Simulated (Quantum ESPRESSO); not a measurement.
# How the atoms sit in Ba₂CuHgO₄

Ba₂CuHgO₄ (space group P4/mmm, No. 123); a = 3.875 Å and c = 9.571 Å. The picture shows the structure after relaxing cell and atoms with vdW-DF in Quantum ESPRESSO.

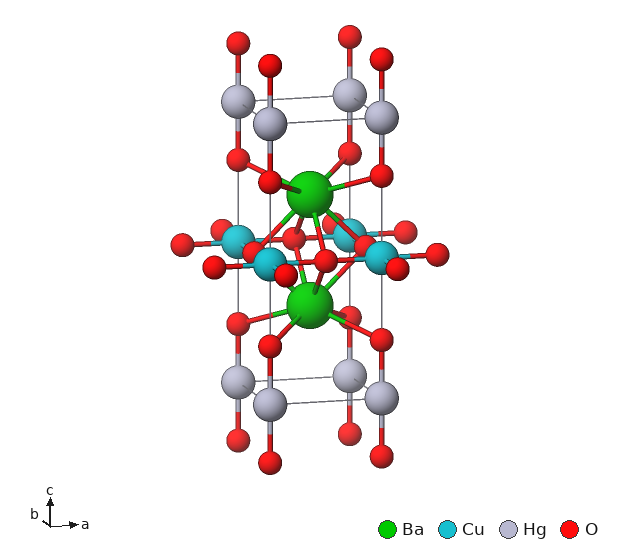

Thin lines mark the conventional cell. Atoms beyond the cell are drawn where they complete the neighbours of those inside.

Around each Ba lie eight O, four at 2.71 Å and four at 2.89 Å. Around each Cu lie four O, in a flat square, 1.94 Å away. Each Hg has two O neighbours, 1.99 Å away, in a straight line. Taken together, the bonds run through the whole crystal in three dimensions.

With 1 formula unit in a cell of 143.8 Å³ the density is 6.96 g/cm³.

The run (Quantum ESPRESSO's pw.x, cell relaxation, vdW-DF-cx, Ba2CuHgO4, 8 atoms, k-mesh 6×6×4, cutoff 612.3 eV) took 10 min on 8 MPI ranks of Arm Neoverse V1, shared host.

[This study's Quantum ESPRESSO runs used version 7.5.]
